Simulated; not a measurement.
# AlGaAs₂: single-point calculation

- system: AlGaAs₂ (4 atoms in the cell)
- method: DFT LDA, scalar-relativistic, plane waves, PAW, no spin polarisation

The structure derives from a Materials Project entry.

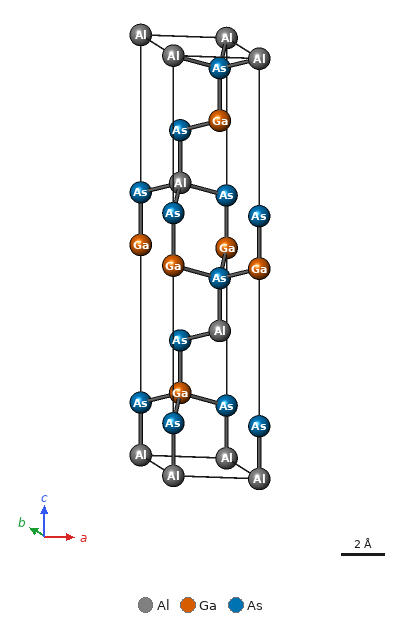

The structure (ball-and-stick view of the cell 3 times as large as that of the calculation, set on its symmetry axes, seen slightly off an axis). Near neighbours in the crystal (not all of them lie inside the picture): Al has 4 As at 2.52 to 2.58 Å; Ga has 4 As at 2.53 to 2.57 Å; As has 1 Al at 2.58 Å and 3 Ga at 2.53 Å; As has 3 Al at 2.52 Å and 1 Ga at 2.57 Å.

Input:
```yaml
crystal:
  lattice:
    - [2.05545, 1.1867146108, 6.8746]
    - [-2.05545, 1.1867146108, 6.8746]
    - [0.0, -2.3734292216, 6.8746]
  atoms:
    - { symbol: Al, position: [0.9997302793, 0.9997302793, 0.9997302793] }
    - { symbol: Ga, position: [0.5001818167, 0.5001818167, 0.5001818167] }
    - { symbol: As, position: [0.125065626, 0.125065626, 0.125065626] }
    - { symbol: As, position: [0.625023278, 0.625023278, 0.625023278] }
basis:
  ecutwfc: 420
kpoints:
  mp_grid: { grid: [9, 9, 9] }
hamiltonian:
  xc: lda
scf:
  occupations: { method: gaussian, width: 0.05 }
output:
  forces: true
  stress: true
  eigenvalues: true
  write_density: true
  write_potential: true
  elf: true
  volumetric_format: npy
```

Hardware: 1 thread of Intel Xeon (Granite Rapids), 32 GiB of memory available, shared host.

Command:
```bash
dft run input.yaml --threads 1 --pin off --max-ram 2048MiB --backend cpu --events-out ev --progress --plain --runs-dir out
```

What the program printed:
```
basis.fft_grid_basis auto: the FFT boxes are laid along the combinations [[1, -1, 0], [0, 1, 0], [0, -1, 1]] of the cell's own vectors, 4.111, 7.273 and 4.111 Å long. The dense box has 30×50×30 points. Along the cell's own vectors, as sized, it would have 50×50×50, 2.78 times as many. Of the 6 symmetry operations that the crystal satisfies within crystal.symmetry.tolerance (time reversal apart; of a slab, those that keep its plane) the dense box along the cell's own vectors carries 6, and the one as laid loses 4 of those. basis.fft_grid_basis: typed keeps the cell's own vectors: state it where this run's energies or levels are differenced outside the engine with another run's, or held beside a run that keeps those vectors. Those combinations have planes normal to reciprocal vector 3, as the cell's own vectors have. Each planar average written beside output.write_density, output.write_potential has a row for each plane of the box: 30. The volumetric files lie along those combinations, not along the cell's own vectors: a cube or XSF file states them, and fields.json those of NumPy files.
Engine: dft, x86_64-unknown-linux-gnu
Pseudopotentials: kind: paw
Pseudopotential: Al, paw, valence charge 3, recommended cutoff 420 eV (normal), Al.paw
Pseudopotential: Ga, paw, valence charge 13, recommended cutoff 420 eV (normal), Ga.paw
Pseudopotential: As, paw, valence charge 15, recommended cutoff 420 eV (normal), As.paw
Functional definition: SPW92
  exchange = slater_x
  correlation = pw_c
Crystal: 4 atoms, lattice volume = 100.612 Å³
Basis set: ecut = 420 eV, 1925 PW (Γ), FFT grids on a1−a2, a2, −a2+a3
Bands: 28, of which v1, the nominal top of the filled ones, is band 23 counted from 1 (22 counted from 0)
Symmetry: 6 space group operations
Space group: R3m (ITA 160), of the structure as read, at distance tolerance 4.7e-5 Å
k-points: 85 of 729 (time reversal used)
Non-local potential: Al, projectors of the file, l = 0: 2, l = 1: 2, l = 2: 1
Non-local potential: Ga, projectors of the file, l = 0: 2, l = 1: 2, l = 2: 3, l = 3: 1
Non-local potential: As, projectors of the file, l = 0: 2, l = 1: 2, l = 2: 3, l = 3: 1
PAW form: soft (Blöchl's): semilocal exchange-correlation on the pseudo side does not see the compensation charge
PAW frozen core: Al, regenerated for the run's functional, and the local potential with it (the file was generated under x = pbe(κ = 0.804, μ = 0.2195149727645171), c = pbe(β = 0.06672455060314922))
PAW frozen core: Ga, regenerated for the run's functional, and the local potential with it (the file was generated under x = pbe(κ = 0.804, μ = 0.2195149727645171), c = pbe(β = 0.06672455060314922))
PAW frozen core: As, regenerated for the run's functional, and the local potential with it (the file was generated under x = pbe(κ = 0.804, μ = 0.2195149727645171), c = pbe(β = 0.06672455060314922))
PAW one-centre angular grid: Al, 110 points (default); XC on 64 Gauss nodes
PAW one-centre angular grid: Ga, 590 points (default); XC on 64 Gauss nodes
PAW one-centre angular grid: As, 590 points (default); XC on 64 Gauss nodes
Initial density: superposition of atomic densities (neutral atoms: chi_scale 0, normalization atom), corrected by the library's trained network
Initial wavefunctions: pseudopotential atomic-orbital guess
Functional: x = slater, c = lda
SCF iter   1: F=—  HF=-13768.467433 eV  |F-HF|=—  |Δ(HF+E_count)|=         —  Δρ=4.73e-3  dr2=2.12e-2  ethr=1.77e-3  ⟨swp⟩=6.2  Hψ=10347  notcnv=0
preconditioner: auto → Resta (q_TF=auto, 2.395 Å⁻¹)  ε∞=3.4  [insulator: Δε(μ)=0.105 eV  Ē_g=12.143 eV  σ=0.050 eV  W_gap=0.85  n_scr=28 (ndim 8)  ℏωp=18.9 eV  f_vac=0.063  D(μ)=0.03/eV (n_scr^D=0)  ε∞_Penn≈3.4]
SCF iter   2: F=—  HF=-13768.461800 eV  |F-HF|=—  |Δ(HF+E_count)|=   5.63e-3  Δρ=2.62e-3  dr2=4.82e-3  ethr=4.60e-5  ⟨swp⟩=1.2  Hψ=3095  notcnv=0  defer=27
SCF iter   3: F=—  HF=-13768.461222 eV  |F-HF|=—  |Δ(HF+E_count)|=   5.79e-4  Δρ=6.24e-4  dr2=4.56e-4  ethr=1.05e-5  ⟨swp⟩=2.0  Hψ=2793  notcnv=0  defer=28
SCF iter   4: F=—  HF=-13768.461146 eV  |F-HF|=—  |Δ(HF+E_count)|=   7.51e-5  Δρ=2.45e-4  dr2=7.28e-5  ethr=9.92e-7  ⟨swp⟩=2.0  Hψ=4251  notcnv=0  defer=28
SCF iter   5: F=—  HF=-13768.461113 eV  |F-HF|=—  |Δ(HF+E_count)|=   3.32e-5  Δρ=9.31e-5  dr2=9.47e-6  ethr=1.58e-7  ⟨swp⟩=2.0  Hψ=3399  notcnv=0  defer=31
SCF iter   6: F=—  HF=-13768.461117 eV  |F-HF|=—  |Δ(HF+E_count)|=   3.49e-6  Δρ=1.79e-5  dr2=4.59e-7  ethr=2.06e-8  ⟨swp⟩=2.0  Hψ=4242  notcnv=0  defer=33
SCF iter   7: F=-13768.461117 eV  HF=-13768.461117 eV  |F-HF|=8.13e-10  |Δ(HF+E_count)|=   2.01e-7  Δρ=6.45e-6  dr2=4.53e-8  ethr=2.17e-10  ⟨swp⟩=12.3  Hψ=20799  notcnv=0
SCF 1 converged in 7 iterations: F = -13768.461117 eV  dr2 = 4.53e-8
  Residual-converged pass: ⟨swp⟩=1.0  Hψ=2723  notcnv=0  max |occ|·‖R‖ = 6.9e-9 eV (tolerance 1.0e-8 eV)  dr2=4.53e-8  dr2_onsite=1.53e-8  max |Δocc| = 8.2e-12
  greatest PAW one-centre occupation: 0.999 electrons in one spin orbital (limit 2), on the As atom at site 2 (counted from 0), in its partial waves of l = 2
```

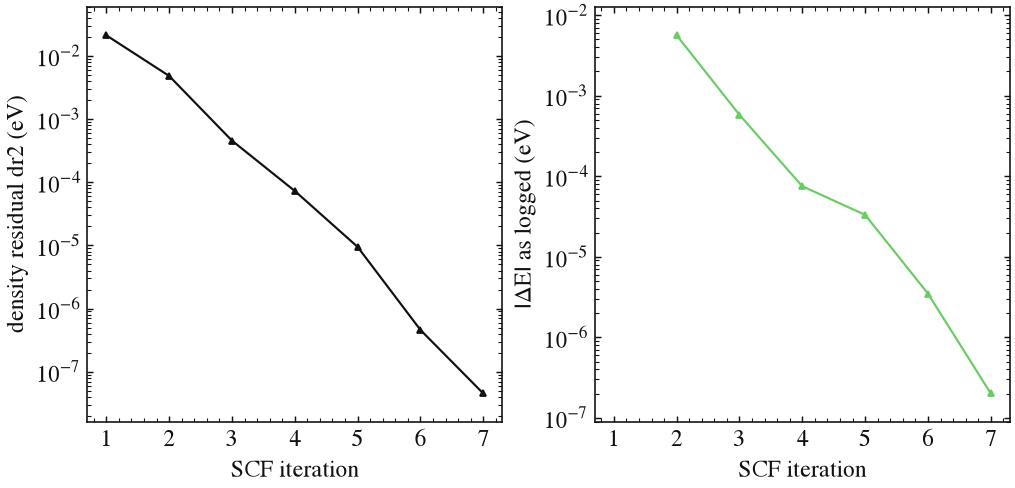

Convergence of the self-consistent field: density residual dr2 and size of the energy change against the SCF iteration. The residual falls at every step.

```
SCF converged after 7 iterations
Free energy (F): -13768.461117 eV
Harris-Foulkes:  -13768.461117 eV  (|F-HF|=8.13e-10)
Internal energy: -13768.461096 eV  (E = F + TS)
E sigma→0 (E₀):  -13768.461106 eV
Entropy (-TS):   -0.000021 eV (-0.005 meV/atom)
Fermi energy:    5.871411 eV
--- Per-component energies (eV) ---
  E_band       = -653.004375
  E_kinetic    = 341.927081
  E_local      = -6638.101802  (includes V_loc(G=0)·N_el)
  E_nonlocal   = -893.090038
  E_hartree    = 3372.829595
  E_xc         = -263.368613
  E_vxc        = -243.654297  (∫ρ·V_xc dr)
  E_paw        = -5864.251490  (= ΣΔE_a)
  E_vpaw       = 34.252168  (= ΣTr[D̂ρ^β])
  E_aug_tail   = -0.000097  (compensation charges beyond the density's cutoff)
  E_ewald      = -3830.340388
  E_core_change = 5.934657  (= ΣΔE_core)
  E_smearing   = -0.000021  (= −TS)
  E_closure    = 0.000000  (closes the sum)
  Σ components = -13768.461117   (vs F -13768.461117, Δ=0.00e0)
--- Forces (eV/Å), atoms counted from 1 ---
  atom   1  Al     0.00000000     0.00000000     0.07568672
  atom   2  Ga     0.00000000     0.00000000     0.08349635
  atom   3  As     0.00000000    -0.00000000    -0.08202643
  atom   4  As     0.00000000     0.00000000    -0.07716413
  max |Σ_I F_I| component: 7.49e-6 eV/Å
--- Stress (GPa, compression-positive) ---
       -6.287110       0.000000       0.000000
        0.000000      -6.287110       0.000000
        0.000000       0.000000      -8.650406
  P = ⅓ Tr σ = -7.0749 GPa (-70.749 kbar)
--- Band table (eV; the first three rows and the last of 85) ---
  k-point 0: bands = ["-29.1903", "-29.1903", "-29.1722", "-29.1722", "-29.1722", "-29.0303", "-29.0202", "-29.0202", "-29.0016", "-29.0016", "-8.8291", "-8.8006", "-8.8006", "-8.7522", "-8.7522", "-5.9664", "-4.7136", "0.1251", "4.9709", "4.9709", "5.6676", "5.7990", "5.7990", "5.9307", "7.2324", "9.4512", "9.7329", "9.7329"]
  k-point 1: bands = ["-29.1904", "-29.1902", "-29.1723", "-29.1722", "-29.1721", "-29.0303", "-29.0203", "-29.0202", "-29.0016", "-29.0015", "-8.8305", "-8.8019", "-8.7983", "-8.7533", "-8.7519", "-5.8584", "-4.6438", "0.1935", "4.0744", "4.3802", "4.8312", "5.5490", "5.5495", "7.1390", "8.0105", "9.3681", "9.9667", "10.1049"]
  k-point 2: bands = ["-29.1904", "-29.1900", "-29.1724", "-29.1722", "-29.1720", "-29.0301", "-29.0204", "-29.0203", "-29.0016", "-29.0012", "-8.8374", "-8.8017", "-8.7930", "-8.7559", "-8.7507", "-5.5488", "-4.4629", "0.3174", "2.8378", "3.0187", "4.5339", "5.0408", "5.0530", "7.9161", "8.4997", "9.0380", "10.7326", "10.8920"]
  k-point 84: bands = ["-29.1904", "-29.1902", "-29.1723", "-29.1722", "-29.1721", "-29.0303", "-29.0203", "-29.0202", "-29.0016", "-29.0015", "-8.8311", "-8.8015", "-8.7983", "-8.7533", "-8.7519", "-5.4842", "-5.2132", "1.6726", "2.3917", "4.3458", "4.8347", "4.9168", "5.4044", "7.8406", "8.4676", "9.5202", "10.2849", "10.3865"]
```

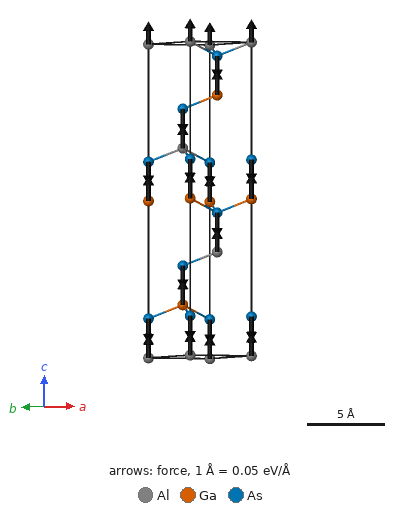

Forces on the atoms as black arrows (ball-and-stick view of the cell 3 times as large as that of the calculation, set on its symmetry axes, seen at an oblique angle). The largest act on Ga2 (0.08 eV/Å); As3, As4 (0.08 eV/Å); Al1 (0.08 eV/Å). Atoms are counted from 1 in the order of the input and aren't labelled in the picture. The geometry is not a stationary point of this energy.

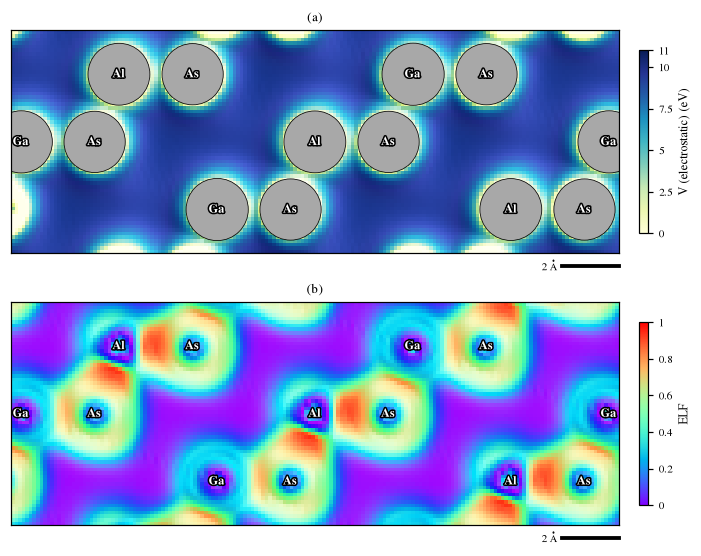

(a) electrostatic potential energy of an electron; (b) ELF on the (110) plane of the conventional cell. Grey discs, where drawn, cover atomic cores. The section cuts through Al, Ga and As sites. Ga–As (2.52 Å): the ELF peaks at about 0.75 between the atoms (a shared electron pair). Ga–As (2.57 Å): the ELF peaks at about 0.75 between the atoms (a shared electron pair). The strong features right at Ga lie inside the PAW spheres (semicore, d or f shells) and say nothing about bonding. Outside the cores the potential energy rises away from the atoms and is highest about 2.5 Å from the nearest atoms; outside the discs it spans about 10 eV, and its zero is arbitrary. The fields are those of the smooth PAW valence density.

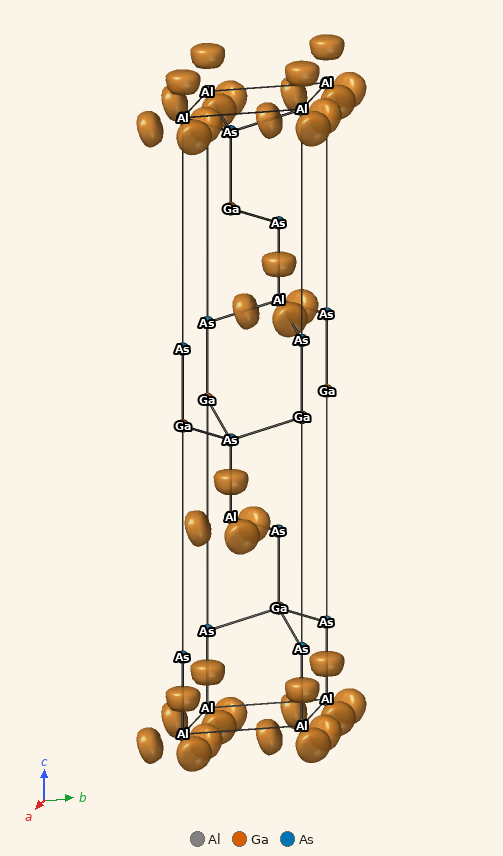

Isosurface of the ELF at 0.8 (orange), seen slightly off an axis. Core shells and regions of very low density are left out. Sticks mark near contacts. The outline is the cell set on symmetry axes. The ELF exceeds this value in twelve regions between bonded Al–As atoms (shared pairs), counted in one cell of 12 atoms. Profiles from the grid: Al–As (2.52 Å): the ELF peaks at about 0.90 between the atoms, which marks localised, shared-pair bonding. Ga–As (2.52 Å): the ELF peaks at about 0.75 between the atoms (localised, shared-pair bonding).

Results in brief:

```tsv
quantity	value
outcome	converged
space group (tolerance 0.01 Å)	R3m (160)
electrons treated	46
free energy	−13768.4611 eV
Fermi energy	5.871 eV
gap on the k-point mesh	0.13 eV
pressure	−7.07 GPa
largest force (length of the vector)	0.083 eV/Å
wall time	14 s
peak memory	0.49 GiB
```

Notes:

The cell is under a tension of 7.1 GPa at this level, so it is not at its equilibrium volume.
